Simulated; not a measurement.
**SiNH₅ (singlet): RPA-PBE over a scan of the distance N1–H4 along a hydrogen transfer, cc-pVDZ**

Aim: run SiNH₅ (singlet) with these functionals over a scan of the distance N1–H4 along a hydrogen transfer, and hold them against the top wave-function level at the same points.

Computed with an electronic-structure code, Gaussian basis. Level: cc-pVDZ, all electrons in the functionals, frozen cores in the correlation of double hybrids and RPA.

To be run: RPA-PBE, at 0.942 Å; 1.012 Å; 1.116 Å; 1.219 Å; 1.322 Å; 1.425 Å; 1.528 Å; 1.631 Å; 1.734 Å.

7 further runs of the same task are left out: 1 for a mislabelled method, 3 that didn't finish, 3 set aside as unsound or not needed.

**1. What is computed**

The geometry derives from fragments relaxed apart (PBE0/def2-TZVP) and kept rigid, so it is no stationary point. A hydrogen atom is moved between rigid fragments.

7 atoms, charge 0, spin multiplicity 1.

Atoms are counted from 1 here; the program's logs count them from 0.

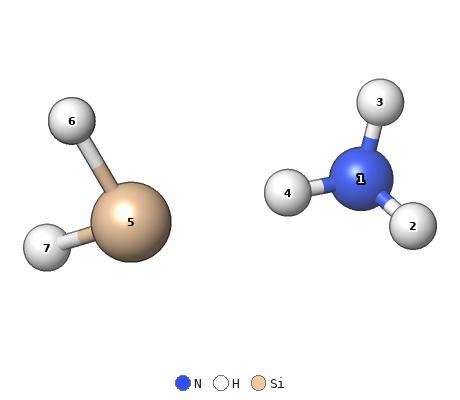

The structure; nitrogen blue, hydrogen white, silicon light orange; atoms are numbered from 1 in the order of the file.

No dispersion term is added.

The geometry shown and the zero of energy belong to the point 1.012 Å. The yardstick, UCCSD(T), and other wave-function levels (R restricted, U unrestricted, valence and pair active spaces) come from earlier runs.

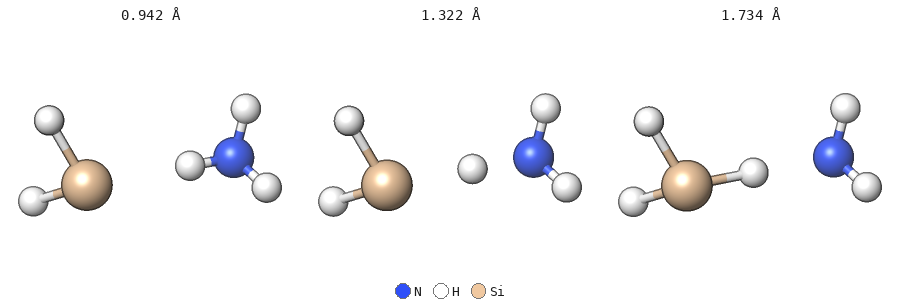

Three points of the scan; sticks are drawn by distance.

**2. RPA-PBE, 0.942 Å**

The input, in.yaml:

```yaml
crystal:
  periodic: [false, false, false]
  atoms:
    - {symbol: N, position_ang: [-2.060729, 0.025300, -0.018825]}
    - {symbol: H, position_ang: [-2.358008, 0.993134, -0.018825]}
    - {symbol: H, position_ang: [-2.358008, -0.376999, 0.861435]}
    - {symbol: H, position_ang: [-1.118729, 0.025300, -0.018825]}
    - {symbol: Si, position_ang: [1.113271, 0.025300, -0.018825]}
    - {symbol: H, position_ang: [1.725452, -0.848984, 1.071187]}
    - {symbol: H, position_ang: [1.725452, -0.848984, -1.108837]}
basis:
  gaussian: {orbitals: cc-pVDZ}
magnetization: {spin_polarized: true, initial_magnetization: 0}
hamiltonian: {xc: {name: PBE}}
correlation: {method: rpa, electrons: outside_noble_gas}
```

Command:

```sh
dft run in.yaml --threads 1 --pin off --events-out ev --progress --plain --max-ram 2393MiB
```

Standard output:

```text
Functional definition: PBE
  name "PBE"
  cite "Perdew, Burke & Ernzerhof, Phys. Rev. Lett. 77, 3865 (1996) doi:10.1103/PhysRevLett.77.3865"
  parent pbe
  parameter kappa = 0.804
  parameter beta = 0.06672455060314922
  exchange = pbe_x(kappa = kappa, mu = beta*pi^2/3)
  correlation = pbe_c(beta = beta)
534 factors; integrals over basis functions are off by at most 1.3e-3 eV
mean field evaluation 1: about -9432.6171 eV, gradient 4.2e1 eV
mean field evaluation 2: about -9432.6128 eV, gradient 4.2e1 eV
mean field evaluation 4: about -9437.2567 eV, gradient 1.9e1 eV
mean field evaluation 8: about -9440.0529 eV, gradient 1.1e-1 eV
mean field evaluation 16: about -9440.0519 eV, gradient 1.4e-5 eV
mean field evaluation 32: about -9438.7409 eV, gradient 3.7e0 eV
mean field evaluation 64: about -9429.6682 eV, gradient 2.2e1 eV
mean field -9440.05191058 eV, -346.9155090167 hartree, gradient 2.4e-6 eV, S^2 0.000000; 5 other end points of the search recorded, 0 dependent functions left out
6 core orbitals not correlated: weight in the atoms' cores, before any rotation towards them, 1.000 or more for the frozen orbitals, at most 0.000 for the correlated occupied ones
reference -9419.98653998 eV, -346.1781202482 hartree; 7, 7 occupied and 44, 44 virtual orbitals, 534 factors
Total energy: -9433.76277648 eV, -346.6843876017 hartree
```

Run time: 2.1 s. Hardware: 1 thread of Intel Xeon 6975P-C, shared host.

From the report: ⟨S²⟩ of the determinant 0.000 (pure singlet: 0.00).

**3. RPA-PBE, 1.012 Å**

The input, in.yaml:

```yaml
crystal:
  periodic: [false, false, false]
  atoms:
    - {symbol: N, position_ang: [-2.062236, 0.025300, -0.018825]}
    - {symbol: H, position_ang: [-2.359515, 0.993134, -0.018825]}
    - {symbol: H, position_ang: [-2.359515, -0.376999, 0.861435]}
    - {symbol: H, position_ang: [-1.049775, 0.025300, -0.018825]}
    - {symbol: Si, position_ang: [1.111764, 0.025300, -0.018825]}
    - {symbol: H, position_ang: [1.723945, -0.848984, 1.071187]}
    - {symbol: H, position_ang: [1.723945, -0.848984, -1.108837]}
basis:
  gaussian: {orbitals: cc-pVDZ}
magnetization: {spin_polarized: true, initial_magnetization: 0}
hamiltonian: {xc: {name: PBE}}
correlation: {method: rpa, electrons: outside_noble_gas}
```

Launched as before.

Standard output, cut to the lines that bear on the results:

```text
Functional definition: PBE
  name "PBE"
  cite "Perdew, Burke & Ernzerhof, Phys. Rev. Lett. 77, 3865 (1996) doi:10.1103/PhysRevLett.77.3865"
  parent pbe
[...]
535 factors; integrals over basis functions are off by at most 1.3e-3 eV
[...]
mean field -9440.24882234 eV, -346.9227453905 hartree, gradient 2.8e-6 eV, S^2 0.000000; 5 other end points of the search recorded, 0 dependent functions left out
6 core orbitals not correlated: weight in the atoms' cores, before any rotation towards them, 1.000 or more for the frozen orbitals, at most 0.000 for the correlated occupied ones
reference -9420.01804476 eV, -346.1792780273 hartree; 7, 7 occupied and 44, 44 virtual orbitals, 535 factors
Total energy: -9433.92091928 eV, -346.6901992422 hartree
```

Run time: 2 s. Hardware: 1 thread of Intel Xeon 6975P-C, shared host.

From the report: ⟨S²⟩ of the determinant 0.000 (pure singlet: 0.00).

**4. RPA-PBE, 1.116 Å**

The input, in.yaml:

```yaml
crystal:
  periodic: [false, false, false]
  atoms:
    - {symbol: N, position_ang: [-2.064450, 0.025300, -0.018825]}
    - {symbol: H, position_ang: [-2.361730, 0.993134, -0.018825]}
    - {symbol: H, position_ang: [-2.361729, -0.376999, 0.861435]}
    - {symbol: H, position_ang: [-0.948450, 0.025300, -0.018825]}
    - {symbol: Si, position_ang: [1.109550, 0.025300, -0.018825]}
    - {symbol: H, position_ang: [1.721730, -0.848984, 1.071187]}
    - {symbol: H, position_ang: [1.721730, -0.848984, -1.108837]}
basis:
  gaussian: {orbitals: cc-pVDZ}
magnetization: {spin_polarized: true, initial_magnetization: 0}
hamiltonian: {xc: {name: PBE}}
correlation: {method: rpa, electrons: outside_noble_gas}
```

Same command.

Standard output, cut to the lines that bear on the results:

```text
Functional definition: PBE
  name "PBE"
  cite "Perdew, Burke & Ernzerhof, Phys. Rev. Lett. 77, 3865 (1996) doi:10.1103/PhysRevLett.77.3865"
  parent pbe
[...]
536 factors; integrals over basis functions are off by at most 1.3e-3 eV
[...]
mean field -9440.17132645 eV, -346.9198974691 hartree, gradient 2.2e-6 eV, S^2 0.000000; 5 other end points of the search recorded, 0 dependent functions left out
6 core orbitals not correlated: weight in the atoms' cores, before any rotation towards them, 1.000 or more for the frozen orbitals, at most 0.000 for the correlated occupied ones
reference -9419.65586373 eV, -346.1659681199 hartree; 7, 7 occupied and 44, 44 virtual orbitals, 536 factors
Total energy: -9433.77072957 eV, -346.6846798721 hartree
```

Run time: 2.9 s. Hardware: 1 thread of Intel Xeon 6975P-C, shared host.

From the report: ⟨S²⟩ of the determinant 0.000 (pure singlet: 0.00).

From 1.012 Å: +3.5 kcal/mol.

**5. RPA-PBE, 1.219 Å**

The input, in.yaml:

```yaml
crystal:
  periodic: [false, false, false]
  atoms:
    - {symbol: N, position_ang: [-2.066653, 0.025300, -0.018825]}
    - {symbol: H, position_ang: [-2.363932, 0.993134, -0.018825]}
    - {symbol: H, position_ang: [-2.363932, -0.376999, 0.861435]}
    - {symbol: H, position_ang: [-0.847653, 0.025300, -0.018825]}
    - {symbol: Si, position_ang: [1.107347, 0.025300, -0.018825]}
    - {symbol: H, position_ang: [1.719528, -0.848984, 1.071187]}
    - {symbol: H, position_ang: [1.719528, -0.848984, -1.108837]}
basis:
  gaussian: {orbitals: cc-pVDZ}
magnetization: {spin_polarized: true, initial_magnetization: 0}
hamiltonian: {xc: {name: PBE}}
correlation: {method: rpa, electrons: outside_noble_gas}
```

The command is unchanged.

Standard output, cut to the lines that bear on the results:

```text
Functional definition: PBE
  name "PBE"
  cite "Perdew, Burke & Ernzerhof, Phys. Rev. Lett. 77, 3865 (1996) doi:10.1103/PhysRevLett.77.3865"
  parent pbe
[...]
537 factors; integrals over basis functions are off by at most 1.3e-3 eV
[...]
mean field -9439.88515768 eV, -346.9093809609 hartree, gradient 1.2e-6 eV, S^2 0.000000; 5 other end points of the search recorded, 0 dependent functions left out
6 core orbitals not correlated: weight in the atoms' cores, before any rotation towards them, 1.000 or more for the frozen orbitals, at most 0.000 for the correlated occupied ones
reference -9419.04471029 eV, -346.1435086452 hartree; 7, 7 occupied and 44, 44 virtual orbitals, 537 factors
Total energy: -9433.40949297 eV, -346.6714046720 hartree
```

It took 2.4 s on 1 thread of Intel Xeon 6975P-C, shared host.

From the report: ⟨S²⟩ of the determinant 0.000 (pure singlet: 0.00).

From 1.012 Å: +11.8 kcal/mol.

**6. RPA-PBE, 1.322 Å**

The input, in.yaml:

```yaml
crystal:
  periodic: [false, false, false]
  atoms:
    - {symbol: N, position_ang: [-2.068855, 0.025300, -0.018825]}
    - {symbol: H, position_ang: [-2.366135, 0.993134, -0.018825]}
    - {symbol: H, position_ang: [-2.366134, -0.376999, 0.861435]}
    - {symbol: H, position_ang: [-0.746855, 0.025300, -0.018825]}
    - {symbol: Si, position_ang: [1.105145, 0.025300, -0.018825]}
    - {symbol: H, position_ang: [1.717325, -0.848984, 1.071187]}
    - {symbol: H, position_ang: [1.717325, -0.848984, -1.108837]}
basis:
  gaussian: {orbitals: cc-pVDZ}
magnetization: {spin_polarized: true, initial_magnetization: 0}
hamiltonian: {xc: {name: PBE}}
correlation: {method: rpa, electrons: outside_noble_gas}
```

Same command.

Standard output, cut to the lines that bear on the results:

```text
Functional definition: PBE
  name "PBE"
  cite "Perdew, Burke & Ernzerhof, Phys. Rev. Lett. 77, 3865 (1996) doi:10.1103/PhysRevLett.77.3865"
  parent pbe
[...]
537 factors; integrals over basis functions are off by at most 1.4e-3 eV
[...]
mean field -9439.53721488 eV, -346.8965942986 hartree, gradient 3.8e-6 eV, S^2 0.000000; 4 other end points of the search recorded, 0 dependent functions left out
6 core orbitals not correlated: weight in the atoms' cores, before any rotation towards them, 1.000 or more for the frozen orbitals, at most 0.000 for the correlated occupied ones
reference -9418.34775690 eV, -346.1178960807 hartree; 7, 7 occupied and 44, 44 virtual orbitals, 537 factors
Total energy: -9433.00583908 eV, -346.6565706652 hartree
```

Wall time 4 s (1 thread of Intel Xeon 6975P-C, shared host).

From the report: ⟨S²⟩ of the determinant 0.000 (pure singlet: 0.00).

From 1.012 Å: +21.1 kcal/mol.

**7. RPA-PBE, 1.425 Å**

The input, in.yaml:

```yaml
crystal:
  periodic: [false, false, false]
  atoms:
    - {symbol: N, position_ang: [-2.071058, 0.025300, -0.018825]}
    - {symbol: H, position_ang: [-2.368338, 0.993134, -0.018825]}
    - {symbol: H, position_ang: [-2.368337, -0.376999, 0.861435]}
    - {symbol: H, position_ang: [-0.646058, 0.025300, -0.018825]}
    - {symbol: Si, position_ang: [1.102942, 0.025300, -0.018825]}
    - {symbol: H, position_ang: [1.715122, -0.848984, 1.071187]}
    - {symbol: H, position_ang: [1.715122, -0.848984, -1.108837]}
basis:
  gaussian: {orbitals: cc-pVDZ}
magnetization: {spin_polarized: true, initial_magnetization: 0}
hamiltonian: {xc: {name: PBE}}
correlation: {method: rpa, electrons: outside_noble_gas}
```

Launched as before.

Standard output, cut to the lines that bear on the results:

```text
Functional definition: PBE
  name "PBE"
  cite "Perdew, Burke & Ernzerhof, Phys. Rev. Lett. 77, 3865 (1996) doi:10.1103/PhysRevLett.77.3865"
  parent pbe
[...]
536 factors; integrals over basis functions are off by at most 1.4e-3 eV
[...]
mean field -9439.21859983 eV, -346.8848854116 hartree, gradient 1.8e-6 eV, S^2 0.254156; 7 other end points of the search recorded, 0 dependent functions left out
6 core orbitals not correlated: weight in the atoms' cores, before any rotation towards them, 1.000 or more for the frozen orbitals, at most 0.000 for the correlated occupied ones
reference -9417.99376235 eV, -346.1048870207 hartree; 7, 7 occupied and 44, 44 virtual orbitals, 536 factors
Total energy: -9432.59046581 eV, -346.6413059792 hartree
```

Wall time 3.2 s (1 thread of Intel Xeon 6975P-C, shared host).

From the report: ⟨S²⟩ of the determinant 0.254 (pure singlet: 0.00).

From 1.012 Å: +30.7 kcal/mol.

**8. RPA-PBE, 1.528 Å**

The input, in.yaml:

```yaml
crystal:
  periodic: [false, false, false]
  atoms:
    - {symbol: N, position_ang: [-2.073261, 0.025300, -0.018825]}
    - {symbol: H, position_ang: [-2.370540, 0.993134, -0.018825]}
    - {symbol: H, position_ang: [-2.370540, -0.376999, 0.861435]}
    - {symbol: H, position_ang: [-0.545261, 0.025300, -0.018825]}
    - {symbol: Si, position_ang: [1.100739, 0.025300, -0.018825]}
    - {symbol: H, position_ang: [1.712920, -0.848984, 1.071187]}
    - {symbol: H, position_ang: [1.712920, -0.848984, -1.108837]}
basis:
  gaussian: {orbitals: cc-pVDZ}
magnetization: {spin_polarized: true, initial_magnetization: 0}
hamiltonian: {xc: {name: PBE}}
correlation: {method: rpa, electrons: outside_noble_gas}
```

Launched as before.

Standard output, cut to the lines that bear on the results:

```text
Functional definition: PBE
  name "PBE"
  cite "Perdew, Burke & Ernzerhof, Phys. Rev. Lett. 77, 3865 (1996) doi:10.1103/PhysRevLett.77.3865"
  parent pbe
[...]
538 factors; integrals over basis functions are off by at most 1.4e-3 eV
[...]
mean field -9438.97878082 eV, -346.8760722254 hartree, gradient 2.3e-6 eV, S^2 0.493300; 7 other end points of the search recorded, 0 dependent functions left out
6 core orbitals not correlated: weight in the atoms' cores, before any rotation towards them, 1.000 or more for the frozen orbitals, at most 0.000 for the correlated occupied ones
reference -9417.99378320 eV, -346.1048877871 hartree; 7, 7 occupied and 44, 44 virtual orbitals, 538 factors
Total energy: -9432.32217699 eV, -346.6314465468 hartree
```

Wall time 3.8 s (1 thread of Intel Xeon 6975P-C, shared host).

From the report: ⟨S²⟩ of the determinant 0.493 (pure singlet: 0.00).

From 1.012 Å: +36.9 kcal/mol.

**9. RPA-PBE, 1.631 Å**

The input, in.yaml:

```yaml
crystal:
  periodic: [false, false, false]
  atoms:
    - {symbol: N, position_ang: [-2.075463, 0.025300, -0.018825]}
    - {symbol: H, position_ang: [-2.372743, 0.993134, -0.018825]}
    - {symbol: H, position_ang: [-2.372742, -0.376999, 0.861435]}
    - {symbol: H, position_ang: [-0.444463, 0.025300, -0.018825]}
    - {symbol: Si, position_ang: [1.098537, 0.025300, -0.018825]}
    - {symbol: H, position_ang: [1.710717, -0.848984, 1.071187]}
    - {symbol: H, position_ang: [1.710717, -0.848984, -1.108837]}
basis:
  gaussian: {orbitals: cc-pVDZ}
magnetization: {spin_polarized: true, initial_magnetization: 0}
hamiltonian: {xc: {name: PBE}}
correlation: {method: rpa, electrons: outside_noble_gas}
```

Same command.

Standard output, cut to the lines that bear on the results:

```text
Functional definition: PBE
  name "PBE"
  cite "Perdew, Burke & Ernzerhof, Phys. Rev. Lett. 77, 3865 (1996) doi:10.1103/PhysRevLett.77.3865"
  parent pbe
[...]
537 factors; integrals over basis functions are off by at most 1.3e-3 eV
[...]
mean field -9438.78994636 eV, -346.8691326873 hartree, gradient 2.1e-6 eV, S^2 0.673163; 4 other end points of the search recorded, 0 dependent functions left out
6 core orbitals not correlated: weight in the atoms' cores, before any rotation towards them, 1.000 or more for the frozen orbitals, at most 0.000 for the correlated occupied ones
reference -9418.21808309 eV, -346.1131306559 hartree; 7, 7 occupied and 44, 44 virtual orbitals, 537 factors
Total energy: -9432.17259834 eV, -346.6259496328 hartree
```

It took 2.5 s on 1 thread of Intel Xeon 6975P-C, shared host.

From the report: ⟨S²⟩ of the determinant 0.673 (pure singlet: 0.00). The determinant is far from a pure spin state, so its energy mixes those of several spin states (harmless only where they are near-degenerate, as at dissociation).

From 1.012 Å: +40.3 kcal/mol.

**10. RPA-PBE, 1.734 Å**

The input, in.yaml:

```yaml
crystal:
  periodic: [false, false, false]
  atoms:
    - {symbol: N, position_ang: [-2.077666, 0.025300, -0.018825]}
    - {symbol: H, position_ang: [-2.374946, 0.993134, -0.018825]}
    - {symbol: H, position_ang: [-2.374945, -0.376999, 0.861435]}
    - {symbol: H, position_ang: [-0.343666, 0.025300, -0.018825]}
    - {symbol: Si, position_ang: [1.096334, 0.025300, -0.018825]}
    - {symbol: H, position_ang: [1.708514, -0.848984, 1.071187]}
    - {symbol: H, position_ang: [1.708514, -0.848984, -1.108837]}
basis:
  gaussian: {orbitals: cc-pVDZ}
magnetization: {spin_polarized: true, initial_magnetization: 0}
hamiltonian: {xc: {name: PBE}}
correlation: {method: rpa, electrons: outside_noble_gas}
```

Same command.

Standard output, cut to the lines that bear on the results:

```text
Functional definition: PBE
  name "PBE"
  cite "Perdew, Burke & Ernzerhof, Phys. Rev. Lett. 77, 3865 (1996) doi:10.1103/PhysRevLett.77.3865"
  parent pbe
[...]
534 factors; integrals over basis functions are off by at most 1.5e-3 eV
[...]
mean field -9438.56855287 eV, -346.8609966264 hartree, gradient 1.2e-6 eV, S^2 0.792694; 4 other end points of the search recorded, 0 dependent functions left out
6 core orbitals not correlated: weight in the atoms' cores, before any rotation towards them, 1.000 or more for the frozen orbitals, at most 0.000 for the correlated occupied ones
reference -9418.43567228 eV, -346.1211269115 hartree; 7, 7 occupied and 44, 44 virtual orbitals, 534 factors
Total energy: -9432.03488532 eV, -346.6208887727 hartree
```

Run time: 2.8 s. Hardware: 1 thread of Intel Xeon 6975P-C, shared host.

From the report: ⟨S²⟩ of the determinant 0.793 (pure singlet: 0.00). The determinant is far from a pure spin state, so its energy mixes those of several spin states (harmless only where they are near-degenerate, as at dissociation).

From 1.012 Å: +43.5 kcal/mol.

**11. Against the wave-function levels**

No level is safe as a reference over these points; UCCSD(T) serves as a yardstick only. It comes from earlier runs at the same points. Energies in kcal/mol, counted from 1.012 Å; blanks weren't run or aren't comparable.

```
   level  0.942 Å  1.012 Å  1.116 Å  1.219 Å  1.322 Å  1.425 Å  1.528 Å  1.631 Å  1.734 Å
UCCSD(T)      3.1      0.0      4.3     13.9     25.5     35.6     40.5     41.7     43.0
 RPA-PBE      3.6      0.0      3.5     11.8     21.1     30.7     36.9     40.3     43.5
```

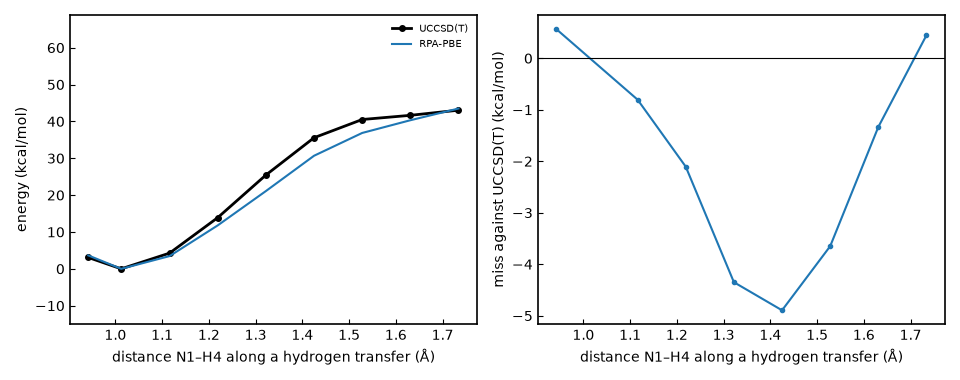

Left: the curves (the axis may cut off levels that run far away). Right: misses against UCCSD(T), in the same colours.

Largest miss and mean time a point (UCCSD(T) took 7.7 s a point; shared hosts):

```
  level  largest miss (kcal/mol)    where  time a point
RPA-PBE                     -4.9  1.425 Å         2.9 s
```

**12. Outcome**

| quantity | value |
| --- | --- |
| span of the UCCSD(T) curve | 43.0 kcal/mol |
| largest miss, RPA-PBE | -4.9 kcal/mol (1.425 Å) |

**Reading.** RPA-PBE strays by up to 4.9 kcal/mol, at 1.425 Å. RPA-PBE clearly breaks the spin symmetry at some points (⟨S²⟩ up to 0.79 above the pure value), so energy there is bought with a mixed spin. Functionals and the yardstick converge differently with the basis, so part of each miss in cc-pVDZ is the basis. The yardstick itself may be off where one determinant is a poor start.
